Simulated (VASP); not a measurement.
# The band structure of SnBr₂

SnBr₂, trigonal, space group P3̄m1 (No. 164), with a = 4.330 Å and c = 6.560 Å. The plot shows bands taken from a PBEsol calculation with spin–orbit coupling by VASP (8 × 8 × 4 k-points). Zero is the top of the valence band.

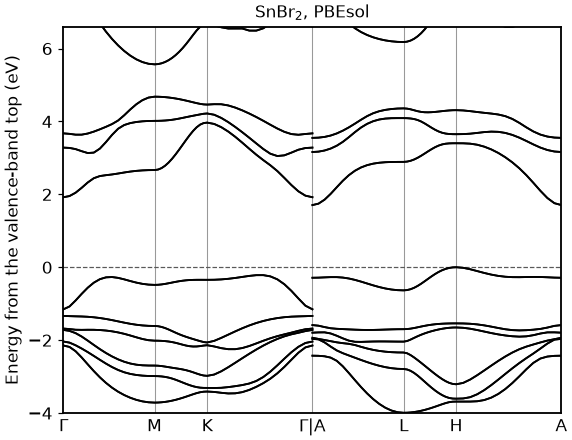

Along this path the valence-band top lies at H and the conduction-band bottom at A. That makes an indirect gap of 1.70 eV. Vertical transitions start at 1.99 eV, at A. The uppermost valence band stands alone and spans 1.2 eV. A gap of 0.2 eV parts them from the next set. Gaps from PBEsol tend to fall short of measured ones, often by a third or more. Whether SnBr₂ takes this structure at room conditions isn't tested here.

| point | highest filled (eV) | lowest empty (eV) | difference (eV) |
| --- | --- | --- | --- |
| Γ | −1.15 | 1.92 | 3.07 |
| M | −0.48 | 2.67 | 3.15 |
| K | −0.35 | 3.97 | 4.31 |
| A | −0.29 | 1.70 | 1.99 |
| L | −0.63 | 2.89 | 3.53 |
| H | 0.00 | 3.40 | 3.40 |

Measured cost: 1.9 min on 4 MPI ranks of Intel Xeon 6975P-C (Granite Rapids), shared host (VASP, SCF and bands, PBEsol, spin-orbit, SnBr2, 3 atoms, k-mesh 8×8×4, cutoff 400 eV).
